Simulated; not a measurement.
**TiH (doublet): PBE, BLYP, r2SCAN, B97M-V, PBE0, B3LYP over vertical spin and charge gaps, def2-QZVPP**

Aim: run TiH (doublet) with these functionals over vertical spin and charge gaps, and hold them against the top wave-function level at the same points.

Method: def2-QZVPP, all electrons in the functionals; program: unnamed code, Gaussian basis.

The runs, in order: PBE, BLYP, r2SCAN, B97M-V, PBE0, B3LYP, at charge 0, doublet; charge 0, quartet; charge 1, singlet; charge 1, triplet.

2 further runs of the same task are left out: 2 set aside as unsound or not needed.

### Step 1. The geometry

The geometry is a PBE0/def2-TZVP stationary point (not a proven minimum).

2 atoms, charge 0, spin multiplicity 2.

Atoms are counted from 1 here; the program's logs count them from 0.

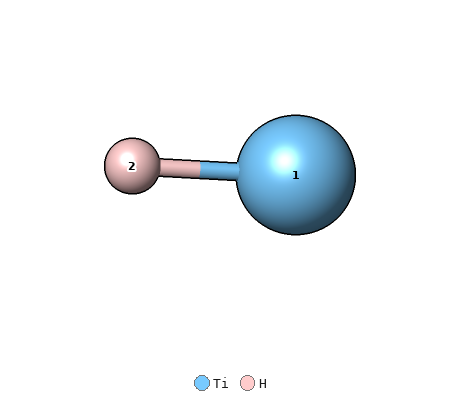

The geometry (titanium blue, hydrogen pink); atoms are numbered from 1 in the order of the file.

No dispersion term is added; B97M-V holds VV10 nonlocal correlation. B3LYP takes the VWN-RPA correlation.

The geometry shown and the zero of energy belong to the point charge 0, doublet. The yardstick, UCCSD(T), and other wave-function levels (R restricted, U unrestricted, valence and pair active spaces) come from earlier runs.

### Step 2. PBE, charge 0, doublet

in.yaml

```yaml
crystal:
  periodic: [false, false, false]
  atoms:
    - {symbol: Ti, position_ang: [0.000000, 0.000000, 0.000000]}
    - {symbol: H, position_ang: [0.000000, 0.000000, 1.756681]}
basis:
  gaussian: {orbitals: "def2-QZVPP.json"}
magnetization: {spin_polarized: true, initial_magnetization: 1}
hamiltonian: {xc: {name: PBE}}
output: {orbitals: {seedname: orbitals}}
```

Command:

```
dft run in.yaml --threads 2 --pin off --events-out ev --progress --plain --max-ram 24576MiB --backend cuda --devices 0, --max-vram 18GiB
```

Log:

```text
Functional definition: PBE
  name "PBE"
  cite "Perdew, Burke & Ernzerhof, Phys. Rev. Lett. 77, 3865 (1996) doi:10.1103/PhysRevLett.77.3865"
  parent pbe
  parameter kappa = 0.804
  parameter beta = 0.06672455060314922
  exchange = pbe_x(kappa = kappa, mu = beta*pi^2/3)
  correlation = pbe_c(beta = beta)
534 factors; their error is unknown
mean field evaluation 1: about -23110.8211 eV, gradient 4.6e1 eV
mean field evaluation 2: about -23070.8615 eV, gradient 9.0e1 eV
mean field evaluation 4: about -23116.9379 eV, gradient 3.0e1 eV
mean field evaluation 8: about -23121.4538 eV, gradient 6.7e0 eV
mean field evaluation 16: about -23121.7585 eV, gradient 1.8e0 eV
mean field evaluation 32: about -23121.9597 eV, gradient 1.6e-4 eV
mean field evaluation 64: about -23119.0074 eV, gradient 2.0e1 eV
mean field evaluation 96: about -23121.4901 eV, gradient 2.6e0 eV
mean field evaluation 128: about -23121.8849 eV, gradient 5.4e-1 eV
mean field evaluation 160: about -23121.8262 eV, gradient 6.1e-1 eV
mean field evaluation 192: about -23121.8566 eV, gradient 5.3e-2 eV
mean field evaluation 224: about -23121.9255 eV, gradient 1.8e0 eV
mean field -23121.95969958 eV, -849.7163463323 hartree, gradient 8.9e-6 eV, S^2 1.634633; 17 other end points of the search recorded, 0 dependent functions left out
reference -23121.95973793 eV, -849.7163477416 hartree; 12, 11 occupied and 111, 112 virtual orbitals, 534 factors
Total energy: -23121.95973793 eV, -849.7163477416 hartree
```

Wall time 19 s (1 × H100 (card shared with other runs) with 2 threads of AMD EPYC 7R13, shared host); peak host memory 0.78 GiB.

From the report: ⟨S²⟩ of the determinant 1.635 (pure doublet: 0.75). The determinant is far from a pure spin state, so its energy mixes those of several spin states (harmless only where they are near-degenerate, as at dissociation).

### Step 3. PBE, charge 0, quartet

in.yaml: that of step 2 with these lines changed.

```diff
@@ -7,3 +7,3 @@
   gaussian: {orbitals: "def2-QZVPP.json"}
-magnetization: {spin_polarized: true, initial_magnetization: 1}
+magnetization: {spin_polarized: true, initial_magnetization: 3}
 hamiltonian: {xc: {name: PBE}}
```

The command is unchanged.

Log, shortened:

```text
Functional definition: PBE
  name "PBE"
  cite "Perdew, Burke & Ernzerhof, Phys. Rev. Lett. 77, 3865 (1996) doi:10.1103/PhysRevLett.77.3865"
  parent pbe
[...]
534 factors; their error is unknown
[...]
mean field -23122.42783487 eV, -849.7335499870 hartree, gradient 4.4e-6 eV, S^2 3.761320; 14 other end points of the search recorded, 0 dependent functions left out
reference -23122.42787770 eV, -849.7335515610 hartree; 13, 10 occupied and 110, 113 virtual orbitals, 534 factors
Total energy: -23122.42787770 eV, -849.7335515610 hartree
```

It took 12 s on 1 × H100 (card shared with other runs) with 2 threads of AMD EPYC 7R13, shared host; peak host memory 0.78 GiB.

From the report: ⟨S²⟩ of the determinant 3.761 (pure quartet: 3.75).

From charge 0, doublet: -45.2 kJ/mol.

### Step 4. PBE, charge 1, singlet

in.yaml: that of step 3 with these lines changed.

```diff
@@ -7,3 +7,4 @@
   gaussian: {orbitals: "def2-QZVPP.json"}
-magnetization: {spin_polarized: true, initial_magnetization: 3}
+total_charge: 1
+magnetization: {spin_polarized: true, initial_magnetization: 0}
 hamiltonian: {xc: {name: PBE}}
```

Launched as before.

Log, shortened:

```text
Functional definition: PBE
  name "PBE"
  cite "Perdew, Burke & Ernzerhof, Phys. Rev. Lett. 77, 3865 (1996) doi:10.1103/PhysRevLett.77.3865"
  parent pbe
[...]
534 factors; their error is unknown
[...]
mean field -23115.13109274 eV, -849.4653996595 hartree, gradient 1.5e-6 eV, S^2 1.001180; 19 other end points of the search recorded, 0 dependent functions left out
reference -23115.13113326 eV, -849.4654011488 hartree; 11, 11 occupied and 112, 112 virtual orbitals, 534 factors
Total energy: -23115.13113326 eV, -849.4654011488 hartree
```

Wall time 19 s (1 × H100 (card shared with other runs) with 2 threads of AMD EPYC 7R13, shared host); peak host memory 0.79 GiB.

From the report: ⟨S²⟩ of the determinant 1.001 (pure singlet: 0.00). The determinant is far from a pure spin state, so its energy mixes those of several spin states (harmless only where they are near-degenerate, as at dissociation).

From charge 0, doublet: +658.9 kJ/mol.

### Step 5. PBE, charge 1, triplet

in.yaml: that of step 4 with these lines changed.

```diff
@@ -8,3 +8,3 @@
 total_charge: 1
-magnetization: {spin_polarized: true, initial_magnetization: 0}
+magnetization: {spin_polarized: true, initial_magnetization: 2}
 hamiltonian: {xc: {name: PBE}}
```

Launched as before.

Log, shortened:

```text
Functional definition: PBE
  name "PBE"
  cite "Perdew, Burke & Ernzerhof, Phys. Rev. Lett. 77, 3865 (1996) doi:10.1103/PhysRevLett.77.3865"
  parent pbe
[...]
534 factors; their error is unknown
[...]
mean field -23115.59274622 eV, -849.4823651121 hartree, gradient 4.7e-6 eV, S^2 2.011445; 14 other end points of the search recorded, 0 dependent functions left out
reference -23115.59278686 eV, -849.4823666054 hartree; 12, 10 occupied and 111, 113 virtual orbitals, 534 factors
Total energy: -23115.59278686 eV, -849.4823666054 hartree
```

It took 11 s on 1 × H100 (card shared with other runs) with 2 threads of AMD EPYC 7R13, shared host; peak host memory 0.78 GiB.

From the report: ⟨S²⟩ of the determinant 2.011 (pure triplet: 2.00).

From charge 0, doublet: +614.3 kJ/mol.

### Step 6. BLYP, charge 0, doublet

in.yaml

```yaml
crystal:
  periodic: [false, false, false]
  atoms:
    - {symbol: Ti, position_ang: [0.000000, 0.000000, 0.000000]}
    - {symbol: H, position_ang: [0.000000, 0.000000, 1.756681]}
basis:
  gaussian: {orbitals: "def2-QZVPP.json"}
magnetization: {spin_polarized: true, initial_magnetization: 1}
hamiltonian: {xc: {name: BLYP}}
```

Launched as before.

Log, shortened:

```text
Functional definition: BLYP
  name "BLYP"
  cite "Becke, Phys. Rev. A 38, 3098 (1988) doi:10.1103/PhysRevA.38.3098"
  cite "Lee, Yang & Parr, Phys. Rev. B 37, 785 (1988) doi:10.1103/PhysRevB.37.785"
[...]
534 factors; their error is unknown
[...]
mean field -23129.04802301 eV, -849.9768374139 hartree, gradient 8.6e-6 eV, S^2 1.591466; 14 other end points of the search recorded, 0 dependent functions left out
reference -23129.04826173 eV, -849.9768461866 hartree; 12, 11 occupied and 111, 112 virtual orbitals, 534 factors
Total energy: -23129.04826173 eV, -849.9768461866 hartree
```

Wall time 20 s (1 × H100 (card shared with other runs) with 2 threads of AMD EPYC 7R13, shared host); peak host memory 0.78 GiB.

From the report: ⟨S²⟩ of the determinant 1.591 (pure doublet: 0.75). The determinant is far from a pure spin state, so its energy mixes those of several spin states (harmless only where they are near-degenerate, as at dissociation).

### Step 7. BLYP, charge 0, quartet

in.yaml: that of step 6 with these lines changed.

```diff
@@ -7,3 +7,3 @@
   gaussian: {orbitals: "def2-QZVPP.json"}
-magnetization: {spin_polarized: true, initial_magnetization: 1}
+magnetization: {spin_polarized: true, initial_magnetization: 3}
 hamiltonian: {xc: {name: BLYP}}
```

Same command.

Log, shortened:

```text
Functional definition: BLYP
  name "BLYP"
  cite "Becke, Phys. Rev. A 38, 3098 (1988) doi:10.1103/PhysRevA.38.3098"
  cite "Lee, Yang & Parr, Phys. Rev. B 37, 785 (1988) doi:10.1103/PhysRevB.37.785"
[...]
534 factors; their error is unknown
[...]
mean field -23129.40671877 eV, -849.9900192400 hartree, gradient 7.1e-6 eV, S^2 3.757410; 19 other end points of the search recorded, 0 dependent functions left out
reference -23129.40696156 eV, -849.9900281621 hartree; 13, 10 occupied and 110, 113 virtual orbitals, 534 factors
Total energy: -23129.40696156 eV, -849.9900281621 hartree
```

Wall time 17 s (1 × H100 (card shared with other runs) with 2 threads of AMD EPYC 7R13, shared host); peak host memory 0.77 GiB.

From the report: ⟨S²⟩ of the determinant 3.757 (pure quartet: 3.75).

From charge 0, doublet: -34.6 kJ/mol.

### Step 8. BLYP, charge 1, singlet

in.yaml: that of step 7 with these lines changed.

```diff
@@ -7,3 +7,4 @@
   gaussian: {orbitals: "def2-QZVPP.json"}
-magnetization: {spin_polarized: true, initial_magnetization: 3}
+total_charge: 1
+magnetization: {spin_polarized: true, initial_magnetization: 0}
 hamiltonian: {xc: {name: BLYP}}
```

Launched as before.

Log, shortened:

```text
Functional definition: BLYP
  name "BLYP"
  cite "Becke, Phys. Rev. A 38, 3098 (1988) doi:10.1103/PhysRevA.38.3098"
  cite "Lee, Yang & Parr, Phys. Rev. B 37, 785 (1988) doi:10.1103/PhysRevB.37.785"
[...]
534 factors; their error is unknown
[...]
mean field -23122.23932785 eV, -849.7266224818 hartree, gradient 7.7e-7 eV, S^2 1.001151; 20 other end points of the search recorded, 0 dependent functions left out
reference -23122.23959035 eV, -849.7266321286 hartree; 11, 11 occupied and 112, 112 virtual orbitals, 534 factors
Total energy: -23122.23959035 eV, -849.7266321286 hartree
```

Wall time 18 s (1 × H100 (card shared with other runs) with 2 threads of AMD EPYC 7R13, shared host); peak host memory 0.79 GiB.

From the report: ⟨S²⟩ of the determinant 1.001 (pure singlet: 0.00). The determinant is far from a pure spin state, so its energy mixes those of several spin states (harmless only where they are near-degenerate, as at dissociation).

From charge 0, doublet: +656.9 kJ/mol.

### Step 9. BLYP, charge 1, triplet

in.yaml: that of step 8 with these lines changed.

```diff
@@ -8,3 +8,3 @@
 total_charge: 1
-magnetization: {spin_polarized: true, initial_magnetization: 0}
+magnetization: {spin_polarized: true, initial_magnetization: 2}
 hamiltonian: {xc: {name: BLYP}}
```

Launched as before.

Log, shortened:

```text
Functional definition: BLYP
  name "BLYP"
  cite "Becke, Phys. Rev. A 38, 3098 (1988) doi:10.1103/PhysRevA.38.3098"
  cite "Lee, Yang & Parr, Phys. Rev. B 37, 785 (1988) doi:10.1103/PhysRevB.37.785"
[...]
534 factors; their error is unknown
[...]
mean field -23122.65529102 eV, -849.7419088462 hartree, gradient 5.3e-6 eV, S^2 2.009561; 12 other end points of the search recorded, 0 dependent functions left out
reference -23122.65555397 eV, -849.7419185094 hartree; 12, 10 occupied and 111, 113 virtual orbitals, 534 factors
Total energy: -23122.65555397 eV, -849.7419185094 hartree
```

Wall time 15 s (1 × H100 (card shared with other runs) with 2 threads of AMD EPYC 7R13, shared host); peak host memory 0.78 GiB.

From the report: ⟨S²⟩ of the determinant 2.010 (pure triplet: 2.00).

From charge 0, doublet: +616.8 kJ/mol.

### Step 10. r2SCAN, charge 0, doublet

in.yaml

```yaml
crystal:
  periodic: [false, false, false]
  atoms:
    - {symbol: Ti, position_ang: [0.000000, 0.000000, 0.000000]}
    - {symbol: H, position_ang: [0.000000, 0.000000, 1.756681]}
basis:
  gaussian: {orbitals: "def2-QZVPP.json"}
magnetization: {spin_polarized: true, initial_magnetization: 1}
hamiltonian: {xc: {name: r2SCAN}}
```

Launched as before.

Log, shortened:

```text
Functional definition: r2SCAN
  name "r2SCAN"
  cite "Furness, Kaplan, Ning, Perdew & Sun, J. Phys. Chem. Lett. 11, 8208 (2020) doi:10.1021/acs.jpclett.0c02405"
  cite "Furness, Kaplan, Ning, Perdew & Sun, J. Phys. Chem. Lett. 11, 9248 (2020) doi:10.1021/acs.jpclett.0c03077"
  parent r2scan
[...]
534 factors; their error is unknown
[...]
mean field -23127.24004739 eV, -849.9103955353 hartree, gradient 2.2e-6 eV, S^2 1.663409; 36 other end points of the search recorded, 0 dependent functions left out
reference -23127.24007419 eV, -849.9103965202 hartree; 12, 11 occupied and 111, 112 virtual orbitals, 534 factors
Total energy: -23127.24007419 eV, -849.9103965202 hartree
```

Run time: 38 s. Hardware: 1 × H100 (card shared with other runs) with 2 threads of AMD EPYC 7R13, shared host; peak host memory 0.82 GiB.

From the report: ⟨S²⟩ of the determinant 1.663 (pure doublet: 0.75). The determinant is far from a pure spin state, so its energy mixes those of several spin states (harmless only where they are near-degenerate, as at dissociation).

### Step 11. r2SCAN, charge 0, quartet

in.yaml: that of step 10 with these lines changed.

```diff
@@ -7,3 +7,3 @@
   gaussian: {orbitals: "def2-QZVPP.json"}
-magnetization: {spin_polarized: true, initial_magnetization: 1}
+magnetization: {spin_polarized: true, initial_magnetization: 3}
 hamiltonian: {xc: {name: r2SCAN}}
```

The command is unchanged.

Log, shortened:

```text
Functional definition: r2SCAN
  name "r2SCAN"
  cite "Furness, Kaplan, Ning, Perdew & Sun, J. Phys. Chem. Lett. 11, 8208 (2020) doi:10.1021/acs.jpclett.0c02405"
  cite "Furness, Kaplan, Ning, Perdew & Sun, J. Phys. Chem. Lett. 11, 9248 (2020) doi:10.1021/acs.jpclett.0c03077"
  parent r2scan
[...]
534 factors; their error is unknown
[...]
mean field -23127.85970727 eV, -849.9331676159 hartree, gradient 2.8e-6 eV, S^2 3.771723; 15 other end points of the search recorded, 0 dependent functions left out
reference -23127.85973164 eV, -849.9331685113 hartree; 13, 10 occupied and 110, 113 virtual orbitals, 534 factors
Total energy: -23127.85973164 eV, -849.9331685113 hartree
```

It took 15 s on 1 × H100 (card shared with other runs) with 2 threads of AMD EPYC 7R13, shared host; peak host memory 0.81 GiB.

From the report: ⟨S²⟩ of the determinant 3.772 (pure quartet: 3.75).

From charge 0, doublet: -59.8 kJ/mol.

### Step 12. r2SCAN, charge 1, singlet

in.yaml: that of step 11 with these lines changed.

```diff
@@ -7,3 +7,4 @@
   gaussian: {orbitals: "def2-QZVPP.json"}
-magnetization: {spin_polarized: true, initial_magnetization: 3}
+total_charge: 1
+magnetization: {spin_polarized: true, initial_magnetization: 0}
 hamiltonian: {xc: {name: r2SCAN}}
```

The command is unchanged.

Log, shortened:

```text
Functional definition: r2SCAN
  name "r2SCAN"
  cite "Furness, Kaplan, Ning, Perdew & Sun, J. Phys. Chem. Lett. 11, 8208 (2020) doi:10.1021/acs.jpclett.0c02405"
  cite "Furness, Kaplan, Ning, Perdew & Sun, J. Phys. Chem. Lett. 11, 9248 (2020) doi:10.1021/acs.jpclett.0c03077"
  parent r2scan
[...]
534 factors; their error is unknown
[...]
mean field -23120.40906065 eV, -849.6593614027 hartree, gradient 6.9e-6 eV, S^2 1.005693; 15 other end points of the search recorded, 0 dependent functions left out
reference -23120.40907629 eV, -849.6593619774 hartree; 11, 11 occupied and 112, 112 virtual orbitals, 534 factors
Total energy: -23120.40907629 eV, -849.6593619774 hartree
```

Run time: 33 s. Hardware: 1 × H100 (card shared with other runs) with 2 threads of AMD EPYC 7R13, shared host; peak host memory 0.81 GiB.

From the report: ⟨S²⟩ of the determinant 1.006 (pure singlet: 0.00). The determinant is far from a pure spin state, so its energy mixes those of several spin states (harmless only where they are near-degenerate, as at dissociation).

From charge 0, doublet: +659.1 kJ/mol.

### Step 13. r2SCAN, charge 1, triplet

in.yaml: that of step 12 with these lines changed.

```diff
@@ -8,3 +8,3 @@
 total_charge: 1
-magnetization: {spin_polarized: true, initial_magnetization: 0}
+magnetization: {spin_polarized: true, initial_magnetization: 2}
 hamiltonian: {xc: {name: r2SCAN}}
```

Same command.

Log, shortened:

```text
Functional definition: r2SCAN
  name "r2SCAN"
  cite "Furness, Kaplan, Ning, Perdew & Sun, J. Phys. Chem. Lett. 11, 8208 (2020) doi:10.1021/acs.jpclett.0c02405"
  cite "Furness, Kaplan, Ning, Perdew & Sun, J. Phys. Chem. Lett. 11, 9248 (2020) doi:10.1021/acs.jpclett.0c03077"
  parent r2scan
[...]
534 factors; their error is unknown
[...]
mean field -23121.06153589 eV, -849.6833394256 hartree, gradient 4.0e-6 eV, S^2 2.018916; 15 other end points of the search recorded, 0 dependent functions left out
reference -23121.06155120 eV, -849.6833399881 hartree; 12, 10 occupied and 111, 113 virtual orbitals, 534 factors
Total energy: -23121.06155120 eV, -849.6833399881 hartree
```

It took 18 s on 1 × H100 (card shared with other runs) with 2 threads of AMD EPYC 7R13, shared host; peak host memory 0.81 GiB.

From the report: ⟨S²⟩ of the determinant 2.019 (pure triplet: 2.00).

From charge 0, doublet: +596.1 kJ/mol.

### Step 14. B97M-V, charge 0, doublet

in.yaml

```yaml
crystal:
  periodic: [false, false, false]
  atoms:
    - {symbol: Ti, position_ang: [0.000000, 0.000000, 0.000000]}
    - {symbol: H, position_ang: [0.000000, 0.000000, 1.756681]}
basis:
  gaussian: {orbitals: "def2-QZVPP.json"}
magnetization: {spin_polarized: true, initial_magnetization: 1}
hamiltonian: {xc: {name: B97M-V}}
```

Launched as before.

Log, shortened:

```text
Functional definition: B97M-V
  name "B97M-V"
  cite "Mardirossian & Head-Gordon, J. Chem. Phys. 142, 074111 (2015) doi:10.1063/1.4907719"
  cite "Becke, J. Chem. Phys. 107, 8554 (1997) doi:10.1063/1.475007"
  cite "Vydrov & Van Voorhis, J. Chem. Phys. 133, 244103 (2010) doi:10.1063/1.3521275"
  # Of w^i u^j: cxij and so on, Table III.
[...]
  gx(w, u) = cx00 + cx01*u + cx02*u^2 + (cx10 + cx11*u)*w
  gss(w, u) = css00 + css02*u^2 + css10*w + (css32*w^3 + css42*w^4)*u^2
  gos(w, u) = cos00 + cos01*u + cos03*u^3 + cos10*w + cos32*w^3*u^2
[...]
      + integral(e_c_pw_mod_opposite_spin*gos(b97_w_opposite, b97_u_opposite)) + vv10(b, c)
534 factors; their error is unknown
[...]
mean field -23122.36618797 eV, -849.7312845050 hartree, gradient 9.4e-6 eV, S^2 1.512742; 34 other end points of the search recorded, 0 dependent functions left out
reference -23122.36624610 eV, -849.7312866415 hartree; 12, 11 occupied and 111, 112 virtual orbitals, 534 factors
Total energy: -23122.36624610 eV, -849.7312866415 hartree
```

Wall time 73 s (1 × H100 (card shared with other runs) with 2 threads of AMD EPYC 7R13, shared host); peak host memory 0.87 GiB.

From the report: ⟨S²⟩ of the determinant 1.513 (pure doublet: 0.75). The determinant is far from a pure spin state, so its energy mixes those of several spin states (harmless only where they are near-degenerate, as at dissociation).

### Step 15. B97M-V, charge 0, quartet

in.yaml: that of step 14 with these lines changed.

```diff
@@ -7,3 +7,3 @@
   gaussian: {orbitals: "def2-QZVPP.json"}
-magnetization: {spin_polarized: true, initial_magnetization: 1}
+magnetization: {spin_polarized: true, initial_magnetization: 3}
 hamiltonian: {xc: {name: B97M-V}}
```

Same command.

Log, shortened:

```text
Functional definition: B97M-V
  name "B97M-V"
  cite "Mardirossian & Head-Gordon, J. Chem. Phys. 142, 074111 (2015) doi:10.1063/1.4907719"
  cite "Becke, J. Chem. Phys. 107, 8554 (1997) doi:10.1063/1.475007"
  cite "Vydrov & Van Voorhis, J. Chem. Phys. 133, 244103 (2010) doi:10.1063/1.3521275"
  # Of w^i u^j: cxij and so on, Table III.
[...]
  gx(w, u) = cx00 + cx01*u + cx02*u^2 + (cx10 + cx11*u)*w
  gss(w, u) = css00 + css02*u^2 + css10*w + (css32*w^3 + css42*w^4)*u^2
  gos(w, u) = cos00 + cos01*u + cos03*u^3 + cos10*w + cos32*w^3*u^2
[...]
      + integral(e_c_pw_mod_opposite_spin*gos(b97_w_opposite, b97_u_opposite)) + vv10(b, c)
534 factors; their error is unknown
[...]
mean field -23123.09168329 eV, -849.7579459664 hartree, gradient 1.3e-5 eV, S^2 3.765542; 5 other end points of the search recorded, 0 dependent functions left out
reference -23123.09174508 eV, -849.7579482371 hartree; 13, 10 occupied and 110, 113 virtual orbitals, 534 factors
Total energy: -23123.09174508 eV, -849.7579482371 hartree
```

It took 52 s on 1 × H100 (card shared with other runs) with 2 threads of AMD EPYC 7R13, shared host; peak host memory 0.88 GiB.

From the report: ⟨S²⟩ of the determinant 3.766 (pure quartet: 3.75).

From charge 0, doublet: -70.0 kJ/mol.

### Step 16. B97M-V, charge 1, singlet

in.yaml: that of step 15 with these lines changed.

```diff
@@ -7,3 +7,4 @@
   gaussian: {orbitals: "def2-QZVPP.json"}
-magnetization: {spin_polarized: true, initial_magnetization: 3}
+total_charge: 1
+magnetization: {spin_polarized: true, initial_magnetization: 0}
 hamiltonian: {xc: {name: B97M-V}}
```

Same command.

Log, shortened:

```text
Functional definition: B97M-V
  name "B97M-V"
  cite "Mardirossian & Head-Gordon, J. Chem. Phys. 142, 074111 (2015) doi:10.1063/1.4907719"
  cite "Becke, J. Chem. Phys. 107, 8554 (1997) doi:10.1063/1.475007"
  cite "Vydrov & Van Voorhis, J. Chem. Phys. 133, 244103 (2010) doi:10.1063/1.3521275"
  # Of w^i u^j: cxij and so on, Table III.
[...]
  gx(w, u) = cx00 + cx01*u + cx02*u^2 + (cx10 + cx11*u)*w
  gss(w, u) = css00 + css02*u^2 + css10*w + (css32*w^3 + css42*w^4)*u^2
  gos(w, u) = cos00 + cos01*u + cos03*u^3 + cos10*w + cos32*w^3*u^2
[...]
      + integral(e_c_pw_mod_opposite_spin*gos(b97_w_opposite, b97_u_opposite)) + vv10(b, c)
534 factors; their error is unknown
[...]
mean field -23115.55283925 eV, -849.4808985578 hartree, gradient 5.6e-6 eV, S^2 1.003488; 10 other end points of the search recorded, 0 dependent functions left out
reference -23115.55289532 eV, -849.4809006186 hartree; 11, 11 occupied and 112, 112 virtual orbitals, 534 factors
Total energy: -23115.55289532 eV, -849.4809006186 hartree
```

Run time: 62 s. Hardware: 1 × H100 (card shared with other runs) with 2 threads of AMD EPYC 7R13, shared host; peak host memory 0.87 GiB.

From the report: ⟨S²⟩ of the determinant 1.003 (pure singlet: 0.00). The determinant is far from a pure spin state, so its energy mixes those of several spin states (harmless only where they are near-degenerate, as at dissociation).

From charge 0, doublet: +657.4 kJ/mol.

(Part 1 of 2 ends here.)
